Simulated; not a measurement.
# B_i (void) (+1) in a 126-atom cell of Si3N4 (P6_3/m), part 2 of 2

Aim: the structure, spin and electronic states of B_i (void) in Si3N4 (P6_3/m) with charge +1. The model is a cell of 126 host atoms with 1 B put in.

Plane-wave PAW DFT, PBEsol; relaxation and single points of a defect supercell at fixed charge in a uniform background.

So far. Step 2 (Relaxation, PBEsol): Among the atoms that came to bonding distance: N76–B127 1.54 Å (from 2.52).

### 3. Single point

Level of this step: plane-wave PAW DFT, PBEsol; single point of a charged defect supercell on the structure relaxed with PBEsol; PAW set soft_1.

Defect states can disperse in a cell of this size, so the energy is taken again at a 2×2×2 shifted mesh, on the relaxed structure. This run also reports how far each state near the gap is spread.

The sampling is now a 2×2×2 shifted mesh.

The input, qp1.point/input.yaml:

```yaml
crystal:
  checkpoint: "../qp1.relax.run"
  host: checkpoint
total_charge: 1
basis:
  ecutwfc: 420
  xc_grid: 2
hamiltonian:
  xc: pbesol
  pseudopotentials: { kind: paw, paw: { folder: soft_1 }, xc_functional: pbe }
kpoints:
  mp_grid: { grid: [2, 2, 2], shift: [0.5, 0.5, 0.5] }
scf:
  occupations: { method: fermi_dirac, width: 0.01 }
  max_iter: 100
output:
  forces: true
  eigenvalues: true
  charged_corrections:
    epsilon: [4.29, 4.29, 4.37]
    static_epsilon: [8.29, 8.29, 8.25]
    defect_position: [0.0, 1.0, 0.666667]
  eigenstates: { localisation: true }
  populations: true
  band_densities: [{ bands: [v1, v1] }, { bands: [c1, c1] }]
  write_density: true
  write_potential: true
  volumetric_format: npy
checkpoint:
  read: "../qp1.relax.run"
  write: "../qp1.point.run"
  compress: false
  write_wavefunctions: false
  write_every: 100000
```

On the command line:

```bash
> dft run input.yaml --threads 4 --pin off --max-ram 15073MiB --backend cpu --events-out ev --progress --plain --runs-dir out
```

Numbers of over 12 decimals in the logs are rounded to 6 here.

What it wrote:

```text
[...]
crystal.checkpoint: the structure is that of <dir>, a `relax` run, at its step 15: its result, under pbesol at a charge of 1 e; 127 atoms read, 0 with a starting moment; crystal.structure_sha256 for this input is
[...]
Crystal: 127 atoms, lattice volume = 1318.628 Å³
Basis set: ecut = 420 eV, 25805 PW (Γ), exchange–correlation on 180×180×120 points (8 copies of the dense FFT grid, shifted against one another)
Bands: 416, of which v1, the nominal top of the filled ones, is band 289 counted from 1 (288 counted from 0)
Symmetry: 1 space group operations
[...]
k-points: 4 of 8 (time reversal used)
[...]
iter 1 solved again at ethr=4.06e-8 eV; its pass at ethr=3.10e-3 eV (dr2=2.35e-4 eV) is discarded
[...]
SCF iter   4: F=-61121.361328 eV  HF=-61121.361327 eV  |F-HF|=9.77e-9  |Δ(HF+E_count)|=   1.65e-8  Δρ=1.24e-6  dr2=2.16e-8  ethr=1.73e-11  ⟨swp⟩=15.2  Hψ=11688  notcnv=0
SCF 1 converged in 4 iterations: F = -61121.361328 eV  dr2 = 2.16e-8
[...]
SCF converged after 4 iterations
Free energy (F): -61121.361328 eV
[...]
Internal energy: -61121.361328 eV  (E = F + TS)
E sigma→0 (E₀):  -61121.361328 eV
Fermi energy:    9.871009 eV
[...]
--- Forces (eV/Å), atoms counted from 1 ---
  atom   1  Si    -0.00110123    -0.00138285    -0.00333401
  atom   2  Si    -0.00017442     0.00140680    -0.00137177
  [... 40 atoms left out ...]
  atom  43  Si    -0.00287657     0.00932221     0.00096032
  [... 13 atoms left out ...]
  atom  57  Si     0.00129240     0.00332966    -0.00057752
  [... 11 atoms left out ...]
  atom  69  N      0.00095569     0.00522492     0.00014793
  [... 6 atoms left out ...]
  atom  76  N     -0.00173759    -0.00190593     0.00147139
  [... 7 atoms left out ...]
  atom  84  N      0.00051362     0.00049252     0.00047725
  [... 8 atoms left out ...]
  atom  93  Si    -0.00491681    -0.00051276     0.00250270
  [... 18 atoms left out ...]
  atom 112  N      0.00341924     0.00305428     0.00113446
  [... 4 atoms left out ...]
  atom 117  N      0.00370376    -0.00113343    -0.00182285
  [... 3 atoms left out ...]
  atom 121  N      0.00197155    -0.00171935     0.00044985
  [... 5 atoms left out ...]
  atom 127  B      0.00411459    -0.00438591    -0.00383599
  max |Σ_I F_I| component: 2.52e-5 eV/Å
[...]
F Makov-Payne    = n/a  (the rows are of the electrons' constant alone; dft place-levels tells what screens the charge)
[...]
--- Band table (eV) ---
[...]
[... further k-points left out ...]
--- Löwdin populations: 127 sites ---
  site symbol       q [e]
     0     Si      2.6430
     1     Si      2.6388
  [... 40 atoms left out ...]
    42     Si      2.6714
  [... 13 atoms left out ...]
    56     Si      2.6407
  [... 11 atoms left out ...]
    68      N      5.8761
  [... 6 atoms left out ...]
    75      N      5.6761
  [... 7 atoms left out ...]
    83      N      5.8816
  [... 8 atoms left out ...]
    92     Si      2.6366
  [... 18 atoms left out ...]
   111      N      5.8534
  [... 4 atoms left out ...]
   116      N      5.8885
  [... 3 atoms left out ...]
   120      N      5.8652
  [... 5 atoms left out ...]
   126      B      3.0338
  spilling = 0.013994 (of n_electrons = 578.000000)
--- Band densities, each state counted as filled ---
  window                                       electrons  max residual (eV)  cut levels
  bands: [v1, v1]                               2.000000             1.8e-9           0
  bands: [c1, c1]                               2.000000             1.2e-4           0
```

The job ended after 3.1 min (4 threads of Arm Neoverse V2, shared host; peak memory 8.9 GiB; 12 min of CPU time).

Under PBEsol at a 2×2×2 shifted mesh the largest force component on this structure is 0.01 eV/Å.

From eigenstates.tsv, first k-point; energies on the run's zero. The participation number counts the atoms that a state is spread over, of 127; bands count from 0.

| spin | band | energy (eV) | occupation | participation | largest share on | share |
| --- | --- | --- | --- | --- | --- | --- |
| both | 283 | 7.725 | 2.00 | 61.6 | N22 | 0.03 |
| both | 284 | 7.791 | 2.00 | 30.5 | N108 | 0.07 |
| both | 285 | 7.894 | 2.00 | 27.7 | N106 | 0.08 |
| both | 286 | 7.924 | 2.00 | 67.6 | N105 | 0.03 |
| both | 287 | 8.003 | 2.00 | 33.9 | N63 | 0.07 |
| both | 288 | 8.752 | 2.00 | 3.3 | B127 | 0.53 |
| both | 289 | 10.993 | 0.00 | 4.1 | B127 | 0.48 |
| both | 290 | 11.098 | 0.00 | 2.9 | B127 | 0.57 |
| both | 291 | 12.609 | 0.00 | 55.1 | Si46 | 0.05 |
| both | 292 | 12.739 | 0.00 | 38.2 | Si88 | 0.07 |
| both | 293 | 12.767 | 0.00 | 71.1 | Si88 | 0.04 |

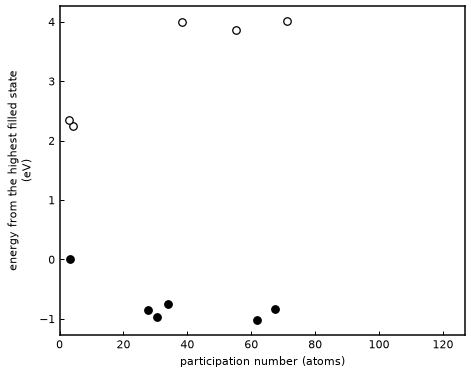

States next to the filling edge at the first k-point: energy against spread. Filled marks are occupied, open marks empty.

Under PBEsol at the first k-point of a 2×2×2 shifted mesh, the highest filled state is spread over 3 of 127 atoms, and the lowest empty one, 2.24 eV above it, is spread over 4 of 127 atoms.

Löwdin populations of the atoms near the centre, and their excess over far atoms of the same element, which can also hold differences between inequivalent host sites (the log counts sites from 0):

| atom | distance from the centre (Å) | electrons | excess |
| --- | --- | --- | --- |
| B127 | 0.99 | 3.034 | - |
| N76 | 2.33 | 5.676 | -0.223 |
| N112 | 2.51 | 5.853 | -0.046 |
| N117 | 2.52 | 5.888 | -0.011 |
| N121 | 2.53 | 5.865 | -0.034 |
| N84 | 2.60 | 5.882 | -0.018 |
| N69 | 2.64 | 5.876 | -0.023 |
| Si57 | 2.78 | 2.641 | 0.002 |

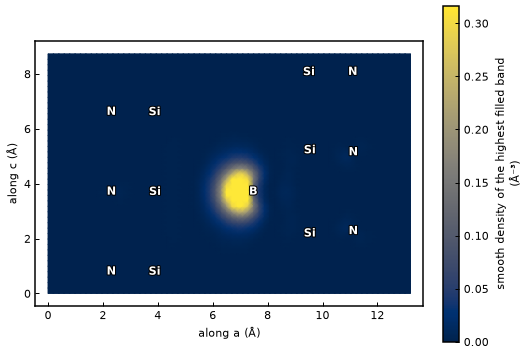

Smooth density of the highest filled band in the ac plane at fractional y = 0.000, through the centre, with atoms of Si and N and B within 0.45 Å of it.

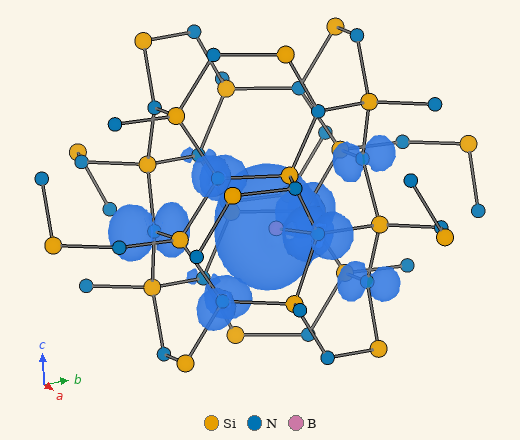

Surface of smooth density of the highest filled band = 0.021 Å⁻³, which holds about 70 % of the integral of its size. Atoms within 5.5 Å of the centre are drawn.

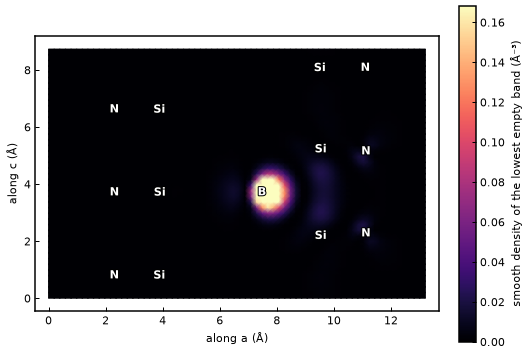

Smooth density of the lowest empty band in the ac plane at fractional y = 0.000, through the centre, with atoms of Si and N and B within 0.45 Å of it.

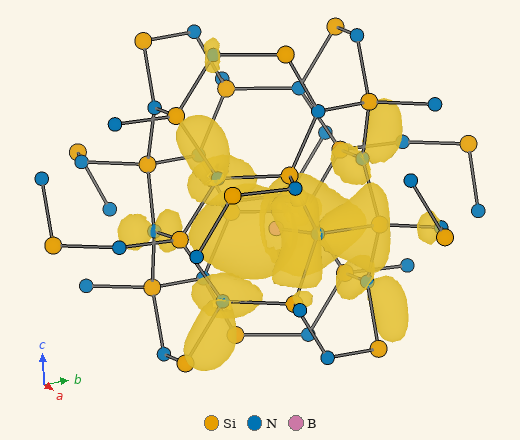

Surface of smooth density of the lowest empty band = 0.014 Å⁻³, which holds about 70 % of the integral of its size. Atoms within 5.5 Å of the centre are drawn.

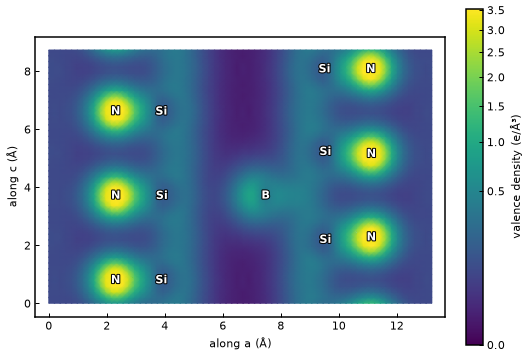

Valence density in the ac plane at fractional y = 0.000, through the centre, with atoms of Si and N and B within 0.45 Å of it. It is the smooth field of the valence electrons, not physical close to the nuclei. The colour scale is stretched toward low values.

### 4. What came out

```json
{
  "charge": "+1",
  "total moment": "none, the run has no spin polarisation",
  "energy gained in the first finished relaxation of this state as set up": "5.50 eV, from the start as set up",
  "largest displacement from the places given at the start": "0.99 Å",
  "neighbours of B127": "N 1.54, Si 2.42, N 2.52, N 2.53, Si 2.57, Si 2.57, Si 2.61 Å",
  "correction by place-levels, image charge and alignment (PBEsol)": "0.29 eV",
  "highest filled state at the first k-point": "spread over 3 of 127 atoms",
  "lowest empty state at the first k-point": "2.24 eV above it, spread over 4 of 127 atoms"
}
```

What this shows: At charge +1 the cell relaxes by 5.50 eV from its start (a figure that depends in part on that start) in its first finished relaxation; after the last one (PBEsol) atoms stand up to 0.99 Å from the places given at the start; at the first k-point the highest filled state is spread over 3 of 127 atoms and the lowest empty one lies 2.24 eV above it. place-levels (PBEsol) holds charge +1 at 0 μB, and puts (+2/+1) at 0.71 eV and (+1/0) at 2.48 eV (no change of the lowest state) above the valence top, with a gap of 4.19 eV. The energy fell by 5.503 eV from the randomly displaced start; against the sites as typed, B127 ends farthest off, by 0.99 Å, once the mean shift is taken out. B127 ends 0.99 Å from where it was put, so the defect's name tells the start alone. Against a neutral run at the same places, place-levels reads the difference in charge as narrow (1.68 Å where it is widest against the cell, wide from 1.98 Å); the carrier so read can be that of either run. Limits: the images are only 8.7 Å apart; PBEsol makes the gap too small and tends to spread out bound carriers.

[Logs are printed without paths, hosts, clocks, repeated set-up lines and the standing remarks that a program may print on its own settings, such as how far it seeks lower states.]

[Hosts, paths, dates, database ids (printed as entryN), source tags and the programs' standing remarks are cut or masked in the printed files.]

[A defect's name tells the site on which it was built; relaxed atoms can leave that site.]

[For some hosts the program warned that the k-mesh of the response run may be too coarse for force constants and the static dielectric constant; such warnings are not shown here.]
